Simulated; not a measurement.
**Run report: CuPd₁₆, geometry relaxation (part 1 of 3)**

The run: geometry relaxation of CuPd₁₆ (slab, 17 atoms in the cell). Method and program: DFT PBE+D3(BJ), scalar-relativistic, plane waves, PAW, no spin polarisation.

The structure derives from an entry of the Crystallography Open Database. The input holds or restrains some coordinates. Forces given for the steps count only the free coordinates. Figures and captions count atoms from 1; the log counts them from 0 in places.

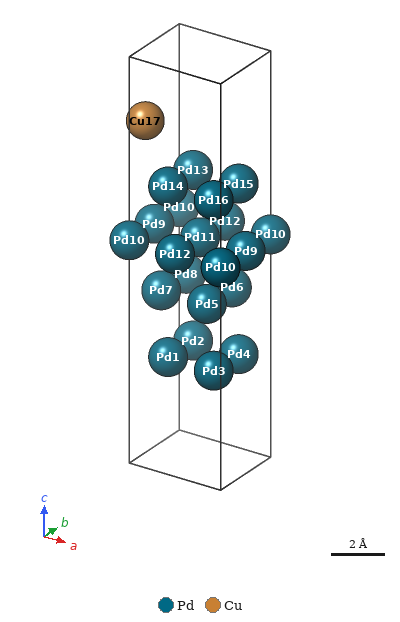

Fig. 1: The starting structure (spheres-only view of the cell of the calculation, with the vacuum cut short, seen slightly off an axis; atoms are numbered from 1 in the order of the input). An atom can appear more than once, as a periodic image.

The input:
```yaml
crystal:
  lattice:
    - [5.5005447805, 0.0, 0.0]
    - [-2.7502723903, 4.7636115146, 0.0]
    - [0.0, 0.0, 25.7367640098]
  atoms:
    - { symbol: Pd, position: [0.3333333333, 0.1666666667, 0.3302668508] }
    - { symbol: Pd, position: [0.3333333333, 0.6666666667, 0.3302668508] }
    - { symbol: Pd, position: [0.8333333333, 0.1666666667, 0.3302668508] }
    - { symbol: Pd, position: [0.8333333333, 0.6666666667, 0.3302668508] }
    - { symbol: Pd, position: [0.6666666667, 0.3333333333, 0.4175190012] }
    - { symbol: Pd, position: [0.6666666667, 0.8333333333, 0.4175190012] }
    - { symbol: Pd, position: [0.1666666667, 0.3333333333, 0.4175190012] }
    - { symbol: Pd, position: [0.1666666667, 0.8333333333, 0.4175190012] }
    - { symbol: Pd, position: [0.0, 0.5, 0.5046236144] }
    - { symbol: Pd, position: [0.0, 0.0, 0.5046236144] }
    - { symbol: Pd, position: [0.5, 0.5, 0.5046236144] }
    - { symbol: Pd, position: [0.5, 0.0, 0.5046236144] }
    - { symbol: Pd, position: [0.3333333333, 0.6666666667, 0.5928647376] }
    - { symbol: Pd, position: [0.3333333333, 0.1666666667, 0.5928647376] }
    - { symbol: Pd, position: [0.8333333333, 0.6666666667, 0.5928647376] }
    - { symbol: Pd, position: [0.8333333333, 0.1666666667, 0.5928647376] }
    - { symbol: Cu, position: [0.0833333333, 0.1666666667, 0.6837852589] }
basis:
  ecutwfc: 420
kpoints:
  mp_grid: { grid: [6, 6, 1] }
hamiltonian:
  xc: pbe
  dispersion: d3bj
scf:
  occupations: { method: gaussian, width: 0.1 }
output:
  forces: true
  eigenvalues: true
  write_density: true
  write_potential: true
  elf: true
  volumetric_format: npy
relax:
  adjacent_minimum: "off"
  f_tol: 0.03
  max_steps: 70
  constraints: [{ sites: [0, 1, 2, 3, 4, 5, 6, 7] }]
efield:
  axis: 3
  dipole_correction: true
```

Machine: 4 threads of Intel Xeon @ 2.50GHz (Skylake/Cascade Lake), 189 GiB of memory available, shared host.

Launch command:
```bash
dft run input.yaml --threads 4 --pin off --max-ram 10240MiB --backend cpu --events-out ev --progress --plain --runs-dir out
```

What the program printed:
```
Engine: dft, x86_64-unknown-linux-gnu
Pseudopotentials: kind: paw
Pseudopotential: Pd, paw, valence charge 18, recommended cutoff 420 eV (normal), Pd.paw
Pseudopotential: Cu, paw, valence charge 19, recommended cutoff 420 eV (normal), Cu.paw
Functional definition: PBE
  parameter kappa = 0.804
  parameter beta = 0.06672455060314922
  exchange = pbe_x(kappa = kappa, mu = beta*pi^2/3)
  correlation = pbe_c(beta = beta)
Crystal: 17 atoms, lattice volume = 674.366 Å³
Basis set: ecut = 420 eV, 13161 PW (Γ), exchange–correlation on 80×80×360 points (8 copies of the dense FFT grid, shifted against one another)
Bands: 185, of which v1, the nominal top of the filled ones, is band 154 counted from 1 (153 counted from 0)
Symmetry: 2 space group operations
Space group: Cm (ITA 8), of the structure as read, at distance tolerance 8.8e-5 Å
k-points: 13 of 36 (time reversal used)
Non-local potential: Pd, projectors of the file, l = 0: 2, l = 1: 2, l = 2: 2, l = 3: 1
Non-local potential: Cu, projectors of the file, l = 0: 3, l = 1: 2, l = 2: 3, l = 3: 1
PAW form: soft (Blöchl's): semilocal exchange-correlation on the pseudo side does not see the compensation charge
PAW one-centre angular grid: Pd, 590 points (default); XC on 64 Gauss nodes
PAW one-centre angular grid: Cu, 590 points (default); XC on 64 Gauss nodes
Initial density: superposition of atomic densities (neutral atoms: chi_scale 0, normalization atom), corrected by the library's trained network
Initial wavefunctions: pseudopotential atomic-orbital guess
Functional: x = pbe(κ = 0.804, μ = 0.2195149727645171), c = pbe(β = 0.06672455060314922)
SCF iter   1: F=—  HF=-118193.759213 eV  |F-HF|=—  |Δ(HF+E_count)|=         —  Δρ=1.15e-2  dr2=7.04e0  ethr=1.77e-3  p=0.228 e·Å  D=6.11e-2 V/Å  ΔV_dip=-1.57 eV  dr2_dipole=1.41e-1  V_vac-E_F(+/−)=3.36/4.93 eV  ⟨swp⟩=7.1  Hψ=10260  notcnv=0  defer=150
efield: sawtooth ramp at fractional position 0.9570 (placed from the atoms, in the widest stretch of the axis that holds none; the zero of the levels goes with the place), width 0.1000; the density the first Hamiltonian is built on has a dipole p = 0.228 e·Å; the dipole correction subtracts the counter field D = 6.11e-2 V/Å, which shifts the + side's vacuum level by -1.57 eV against the − side's; the planar-averaged density in the ramp window peaks in size at 5.8e-5 e/Å³
preconditioner: auto → LDOS  [metal: Δε(μ)=0.002 eV  Ē_g=6.583 eV  σ=0.100 eV  W_gap=0.01  n_scr=150 (ndim 8)  ℏωp=18.7 eV  f_vac=0.579  D(μ)=38.04/eV (n_scr^D=368)  β→1.0]
SCF iter   2: F=—  HF=-118193.595372 eV  |F-HF|=—  |Δ(HF+E_count)|=   1.64e-1  Δρ=7.44e-3  dr2=7.25e-1  ethr=1.77e-3  p=0.205 e·Å  D=5.51e-2 V/Å  ΔV_dip=-1.42 eV  dr2_dipole=4.20e-2  V_vac-E_F(+/−)=3.87/5.29 eV  ⟨swp⟩=2.0  Hψ=2836  notcnv=0  defer=277
SCF iter   3: F=—  HF=-118193.567543 eV  |F-HF|=—  |Δ(HF+E_count)|=   2.78e-2  Δρ=2.83e-3  dr2=5.36e-1  ethr=2.36e-4  p=0.187 e·Å  D=5.03e-2 V/Å  ΔV_dip=-1.29 eV  dr2_dipole=6.88e-3  V_vac-E_F(+/−)=3.89/5.19 eV  ⟨swp⟩=2.0  Hψ=3323  notcnv=0  defer=279
SCF iter   4: F=—  HF=-118193.550545 eV  |F-HF|=—  |Δ(HF+E_count)|=   1.70e-2  Δρ=1.94e-3  dr2=5.92e-2  ethr=1.75e-4  p=0.198 e·Å  D=5.31e-2 V/Å  ΔV_dip=-1.37 eV  dr2_dipole=3.69e-3  V_vac-E_F(+/−)=3.92/5.29 eV  ⟨swp⟩=1.7  Hψ=2182  notcnv=0  defer=279
SCF iter   5: F=—  HF=-118193.549448 eV  |F-HF|=—  |Δ(HF+E_count)|=   1.10e-3  Δρ=6.88e-4  dr2=8.15e-3  ethr=1.93e-5  p=0.191 e·Å  D=5.14e-2 V/Å  ΔV_dip=-1.32 eV  dr2_dipole=1.74e-3  V_vac-E_F(+/−)=3.96/5.28 eV  ⟨swp⟩=1.8  Hψ=2760  notcnv=0  defer=253
SCF iter   6: F=—  HF=-118193.549961 eV  |F-HF|=—  |Δ(HF+E_count)|=   5.13e-4  Δρ=5.46e-4  dr2=2.33e-3  ethr=2.66e-6  p=0.193 e·Å  D=5.17e-2 V/Å  ΔV_dip=-1.33 eV  dr2_dipole=5.80e-5  V_vac-E_F(+/−)=3.95/5.28 eV  ⟨swp⟩=2.0  Hψ=3306  notcnv=0  defer=243
SCF iter   7: F=—  HF=-118193.550010 eV  |F-HF|=—  |Δ(HF+E_count)|=   4.91e-5  Δρ=1.75e-4  dr2=5.08e-4  ethr=7.60e-7  p=0.192 e·Å  D=5.14e-2 V/Å  ΔV_dip=-1.32 eV  dr2_dipole=2.09e-7  V_vac-E_F(+/−)=3.95/5.28 eV  ⟨swp⟩=2.0  Hψ=3289  notcnv=0  defer=241
SCF iter   8: F=—  HF=-118193.550227 eV  |F-HF|=—  |Δ(HF+E_count)|=   2.16e-4  Δρ=1.05e-4  dr2=1.27e-4  ethr=1.65e-7  p=0.193 e·Å  D=5.17e-2 V/Å  ΔV_dip=-1.33 eV  dr2_dipole=8.50e-6  V_vac-E_F(+/−)=3.95/5.28 eV  ⟨swp⟩=2.0  Hψ=3330  notcnv=0  defer=240
SCF iter   9: F=—  HF=-118193.550249 eV  |F-HF|=—  |Δ(HF+E_count)|=   2.23e-5  Δρ=4.26e-5  dr2=2.90e-5  ethr=4.13e-8  p=0.192 e·Å  D=5.16e-2 V/Å  ΔV_dip=-1.33 eV  dr2_dipole=2.23e-6  V_vac-E_F(+/−)=3.95/5.28 eV  ⟨swp⟩=2.0  Hψ=2532  notcnv=0  defer=240
SCF iter  10: F=-118193.550245 eV  HF=-118193.550250 eV  |F-HF|=5.07e-6  |Δ(HF+E_count)|=   1.33e-6  Δρ=2.43e-5  dr2=9.44e-6  ethr=7.33e-9  p=0.192 e·Å  D=5.16e-2 V/Å  ΔV_dip=-1.33 eV  dr2_dipole=2.30e-7  V_vac-E_F(+/−)=3.95/5.28 eV  ⟨swp⟩=23.2  Hψ=23644  notcnv=0
SCF 1 converged in 10 iterations: F = -118193.550245 eV  dr2 = 9.44e-6
  greatest PAW one-centre occupation: 1.000 electrons in one spin orbital (limit 2), on the Cu atom at site 16 (counted from 0), in its partial waves of l = 0
relax step   1: F+E_penalty+E_count = -118193.55024511 eV  Δ(F+E_penalty+E_count) = +0.000e0 eV  max|allowed force component| = 1.728e0 eV/Å  Δτ_max = 0.0000 Å  (10 SCF iters, dr2 threshold 2.25e-5 eV, accepted)
Initial density: handed on by an earlier stage of this run
Initial wavefunctions: those handed on with the density
iter 1 solved again at ethr=3.37e-4 eV; its pass at ethr=3.10e-3 eV (dr2=1.03e0 eV) is discarded
SCF iter   1: F=—  HF=-118193.914680 eV  |F-HF|=—  |Δ(HF+E_count)|=         —  Δρ=9.52e-3  dr2=9.11e-1  ethr=3.37e-4  p=0.192 e·Å  D=5.16e-2 V/Å  ΔV_dip=-1.33 eV  dr2_dipole=1.82e-1  V_vac-E_F(+/−)=3.95/5.28 eV  ⟨swp⟩=1.1  Hψ=7625  notcnv=0  defer=278
efield: sawtooth ramp at fractional position 0.9570 (handed on by an earlier solve), width 0.1000; the density the first Hamiltonian is built on has a dipole p = 0.192 e·Å; the dipole correction subtracts the counter field D = 5.16e-2 V/Å, which shifts the + side's vacuum level by -1.33 eV against the − side's; the planar-averaged density in the ramp window peaks in size at 6.0e-6 e/Å³
preconditioner: auto → LDOS  [metal: Δε(μ)=0.014 eV  Ē_g=6.750 eV  σ=0.100 eV  W_gap=0.08  n_scr=150 (ndim 8)  ℏωp=18.7 eV  f_vac=0.580  D(μ)=41.42/eV (n_scr^D=392)  β→1.0]
SCF iter   2: F=—  HF=-118193.864190 eV  |F-HF|=—  |Δ(HF+E_count)|=   5.05e-2  Δρ=4.13e-3  dr2=2.63e-1  ethr=2.97e-4  p=0.179 e·Å  D=4.81e-2 V/Å  ΔV_dip=-1.24 eV  dr2_dipole=5.21e-2  V_vac-E_F(+/−)=4.04/5.28 eV  ⟨swp⟩=2.0  Hψ=3118  notcnv=0  defer=278
SCF iter   3: F=—  HF=-118193.872142 eV  |F-HF|=—  |Δ(HF+E_count)|=   7.95e-3  Δρ=5.32e-3  dr2=2.48e-1  ethr=8.55e-5  p=0.183 e·Å  D=4.92e-2 V/Å  ΔV_dip=-1.27 eV  dr2_dipole=3.34e-2  V_vac-E_F(+/−)=4.02/5.28 eV  ⟨swp⟩=2.2  Hψ=3560  notcnv=0  defer=278
SCF iter   4: F=—  HF=-118193.856436 eV  |F-HF|=—  |Δ(HF+E_count)|=   1.57e-2  Δρ=1.65e-3  dr2=3.10e-2  ethr=8.07e-5  p=0.179 e·Å  D=4.79e-2 V/Å  ΔV_dip=-1.23 eV  dr2_dipole=2.89e-3  V_vac-E_F(+/−)=4.05/5.28 eV  ⟨swp⟩=2.0  Hψ=3009  notcnv=0  defer=278
SCF iter   5: F=—  HF=-118193.866270 eV  |F-HF|=—  |Δ(HF+E_count)|=   9.83e-3  Δρ=1.09e-3  dr2=7.93e-3  ethr=1.01e-5  p=0.182 e·Å  D=4.87e-2 V/Å  ΔV_dip=-1.25 eV  dr2_dipole=4.49e-6  V_vac-E_F(+/−)=4.03/5.28 eV  ⟨swp⟩=2.0  Hψ=3675  notcnv=0  defer=278
SCF iter   6: F=—  HF=-118193.869382 eV  |F-HF|=—  |Δ(HF+E_count)|=   3.11e-3  Δρ=3.82e-4  dr2=2.00e-3  ethr=2.58e-6  p=0.182 e·Å  D=4.90e-2 V/Å  ΔV_dip=-1.26 eV  dr2_dipole=1.63e-7  V_vac-E_F(+/−)=4.02/5.28 eV  ⟨swp⟩=2.0  Hψ=3272  notcnv=0  defer=278
SCF iter   7: F=—  HF=-118193.869429 eV  |F-HF|=—  |Δ(HF+E_count)|=   4.67e-5  Δρ=2.57e-4  dr2=5.84e-4  ethr=6.52e-7  p=0.184 e·Å  D=4.93e-2 V/Å  ΔV_dip=-1.27 eV  dr2_dipole=3.96e-9  V_vac-E_F(+/−)=4.01/5.28 eV  ⟨swp⟩=2.0  Hψ=3140  notcnv=0  defer=278
SCF iter   8: F=—  HF=-118193.869382 eV  |F-HF|=—  |Δ(HF+E_count)|=   4.71e-5  Δρ=1.00e-4  dr2=1.40e-4  ethr=1.90e-7  p=0.184 e·Å  D=4.94e-2 V/Å  ΔV_dip=-1.27 eV  dr2_dipole=6.86e-7  V_vac-E_F(+/−)=4.01/5.28 eV  ⟨swp⟩=2.0  Hψ=2994  notcnv=0  defer=278
SCF iter   9: F=-118193.869394 eV  HF=-118193.869429 eV  |F-HF|=3.49e-5  |Δ(HF+E_count)|=   4.68e-5  Δρ=5.13e-5  dr2=4.45e-5  ethr=3.26e-8  p=0.184 e·Å  D=4.95e-2 V/Å  ΔV_dip=-1.27 eV  dr2_dipole=5.48e-8  V_vac-E_F(+/−)=4.01/5.28 eV  ⟨swp⟩=21.5  Hψ=23963  notcnv=0
SCF 2 converged in 9 iterations: F = -118193.869394 eV  dr2 = 4.45e-5
relax step   2: F+E_penalty+E_count = -118193.86939375 eV  Δ(F+E_penalty+E_count) = -3.191e-1 eV  max|allowed force component| = 1.094e0 eV/Å  Δτ_max = 0.1948 Å  (9 SCF iters, dr2 threshold 1.00e-4 eV, accepted)
[... from here on the SCF iterations and repeated set-up lines of each step are left out, up to the last step ...]
SCF 3 converged in 10 iterations: F = -118193.992757 eV  dr2 = 1.41e-5
relax step   3: F+E_penalty+E_count = -118193.99275657 eV  Δ(F+E_penalty+E_count) = -1.234e-1 eV  max|allowed force component| = 2.843e-1 eV/Å  Δτ_max = 0.1948 Å  (10 SCF iters, dr2 threshold 7.48e-5 eV, accepted)
SCF 4 converged in 10 iterations: F = -118194.015241 eV  dr2 = 2.37e-6
relax step   4: F+E_penalty+E_count = -118194.01524056 eV  Δ(F+E_penalty+E_count) = -2.248e-2 eV  max|allowed force component| = 7.298e-2 eV/Å  Δτ_max = 0.0856 Å  (10 SCF iters, dr2 threshold 5.46e-6 eV, accepted)
SCF 5 converged in 12 iterations: F = -118194.035430 eV  dr2 = 4.30e-8
relax step   5: F+E_penalty+E_count = -118194.03542976 eV  Δ(F+E_penalty+E_count) = -2.019e-2 eV  max|allowed force component| = 1.584e-1 eV/Å  Δτ_max = 0.1685 Å  (12 SCF iters, accepted)
SCF 6 converged in 10 iterations: F = -118194.073260 eV  dr2 = 1.07e-6
relax step   6: F+E_penalty+E_count = -118194.07325983 eV  Δ(F+E_penalty+E_count) = -3.783e-2 eV  max|allowed force component| = 1.616e-1 eV/Å  Δτ_max = 0.1955 Å  (10 SCF iters, dr2 threshold 1.65e-6 eV, accepted)
SCF 7 converged in 8 iterations: F = -118194.115507 eV  dr2 = 1.36e-5
relax step   7: F+E_penalty+E_count = -118194.11550678 eV  Δ(F+E_penalty+E_count) = -4.225e-2 eV  max|allowed force component| = 1.761e-1 eV/Å  Δτ_max = 0.1912 Å  (8 SCF iters, dr2 threshold 2.61e-5 eV, accepted)
SCF 8 converged in 8 iterations: F = -118194.135765 eV  dr2 = 1.98e-5
relax step   8: F+E_penalty+E_count = -118194.13576528 eV  Δ(F+E_penalty+E_count) = -2.026e-2 eV  max|allowed force component| = 1.644e-2 eV/Å  Δτ_max = 0.1720 Å  (8 SCF iters, dr2 threshold 3.10e-5 eV, accepted)
SCF 9 converged in 8 iterations: F = -118194.135782 eV  dr2 = 2.95e-9
relax step   9: F+E_penalty+E_count = -118194.13578151 eV  Δ(F+E_penalty+E_count) = -1.622e-5 eV  max|allowed force component| = 1.622e-2 eV/Å  Δτ_max = 0.0000 Å  (8 SCF iters, accepted)
SCF iter   1: F=—  HF=-118194.139091 eV  |F-HF|=—  |Δ(HF+E_count)|=         —  Δρ=1.52e-3  dr2=9.59e-3  ethr=1.05e-4  p=0.166 e·Å  D=4.45e-2 V/Å  ΔV_dip=-1.14 eV  dr2_dipole=5.73e-4  V_vac-E_F(+/−)=4.14/5.28 eV  ⟨swp⟩=3.2  Hψ=4300  notcnv=0  defer=263
efield: sawtooth ramp at fractional position 0.9570 (handed on by an earlier solve), width 0.1000; the density the first Hamiltonian is built on has a dipole p = 0.166 e·Å; the dipole correction subtracts the counter field D = 4.45e-2 V/Å, which shifts the + side's vacuum level by -1.14 eV against the − side's; the planar-averaged density in the ramp window peaks in size at 4.9e-6 e/Å³
preconditioner: auto → LDOS  [metal: Δε(μ)=0.010 eV  Ē_g=6.867 eV  σ=0.100 eV  W_gap=0.06  n_scr=150 (ndim 8)  ℏωp=18.7 eV  f_vac=0.584  D(μ)=40.72/eV (n_scr^D=392)  β→1.0]
SCF iter   2: F=—  HF=-118194.136453 eV  |F-HF|=—  |Δ(HF+E_count)|=   2.64e-3  Δρ=5.63e-4  dr2=2.06e-3  ethr=3.12e-6  p=0.166 e·Å  D=4.44e-2 V/Å  ΔV_dip=-1.14 eV  dr2_dipole=7.34e-6  V_vac-E_F(+/−)=4.14/5.28 eV  ⟨swp⟩=2.7  Hψ=4587  notcnv=0  defer=263
SCF iter   3: F=—  HF=-118194.135790 eV  |F-HF|=—  |Δ(HF+E_count)|=   6.63e-4  Δρ=2.19e-4  dr2=2.53e-4  ethr=6.70e-7  p=0.166 e·Å  D=4.45e-2 V/Å  ΔV_dip=-1.14 eV  dr2_dipole=5.90e-6  V_vac-E_F(+/−)=4.14/5.28 eV  ⟨swp⟩=2.5  Hψ=4111  notcnv=0  defer=263
SCF iter   4: F=—  HF=-118194.135749 eV  |F-HF|=—  |Δ(HF+E_count)|=   4.12e-5  Δρ=4.32e-5  dr2=3.08e-5  ethr=8.25e-8  p=0.166 e·Å  D=4.44e-2 V/Å  ΔV_dip=-1.14 eV  dr2_dipole=2.75e-7  V_vac-E_F(+/−)=4.14/5.28 eV  ⟨swp⟩=3.2  Hψ=4109  notcnv=0  defer=263
SCF iter   5: F=—  HF=-118194.136245 eV  |F-HF|=—  |Δ(HF+E_count)|=   4.97e-4  Δρ=6.05e-5  dr2=2.38e-5  ethr=1.00e-8  p=0.166 e·Å  D=4.44e-2 V/Å  ΔV_dip=-1.14 eV  dr2_dipole=7.23e-7  V_vac-E_F(+/−)=4.14/5.28 eV  ⟨swp⟩=2.2  Hψ=3864  notcnv=0  defer=263
SCF iter   6: F=—  HF=-118194.136249 eV  |F-HF|=—  |Δ(HF+E_count)|=   3.52e-6  Δρ=3.44e-5  dr2=9.25e-6  ethr=7.76e-9  p=0.166 e·Å  D=4.44e-2 V/Å  ΔV_dip=-1.14 eV  dr2_dipole=4.02e-7  V_vac-E_F(+/−)=4.14/5.28 eV  ⟨swp⟩=1.9  Hψ=2494  notcnv=0  defer=263
SCF iter   7: F=—  HF=-118194.136252 eV  |F-HF|=—  |Δ(HF+E_count)|=   3.47e-6  Δρ=1.72e-5  dr2=2.04e-6  ethr=3.01e-9  p=0.166 e·Å  D=4.44e-2 V/Å  ΔV_dip=-1.14 eV  dr2_dipole=1.07e-7  V_vac-E_F(+/−)=4.14/5.28 eV  ⟨swp⟩=1.9  Hψ=2906  notcnv=0  defer=263
SCF iter   8: F=—  HF=-118194.136253 eV  |F-HF|=—  |Δ(HF+E_count)|=   1.05e-6  Δρ=4.15e-6  dr2=1.52e-7  ethr=6.66e-10  p=0.166 e·Å  D=4.44e-2 V/Å  ΔV_dip=-1.14 eV  dr2_dipole=5.10e-9  V_vac-E_F(+/−)=4.14/5.28 eV  ⟨swp⟩=2.0  Hψ=2902  notcnv=0  defer=263
SCF iter   9: F=-118194.136253 eV  HF=-118194.136253 eV  |F-HF|=1.42e-8  |Δ(HF+E_count)|=   8.80e-8  Δρ=2.16e-6  dr2=4.57e-8  ethr=3.26e-11  p=0.166 e·Å  D=4.44e-2 V/Å  ΔV_dip=-1.14 eV  dr2_dipole=1.15e-9  V_vac-E_F(+/−)=4.14/5.28 eV  ⟨swp⟩=18.0  Hψ=18896  notcnv=0
SCF 10 converged in 9 iterations: F = -118194.136253 eV  dr2 = 4.57e-8
relax step  10: F+E_penalty+E_count = -118194.13625342 eV  Δ(F+E_penalty+E_count) = -4.719e-4 eV  max|allowed force component| = 1.749e-2 eV/Å  Δτ_max = 0.0448 Å  (9 SCF iters, accepted)
```

The PBE+D3(BJ) relaxation behind this (17 atoms in its input) took 17 min on 4 threads of Intel Xeon at 2.5 GHz (Skylake/Cascade Lake). The machine was shared with other jobs. The program was a development build.
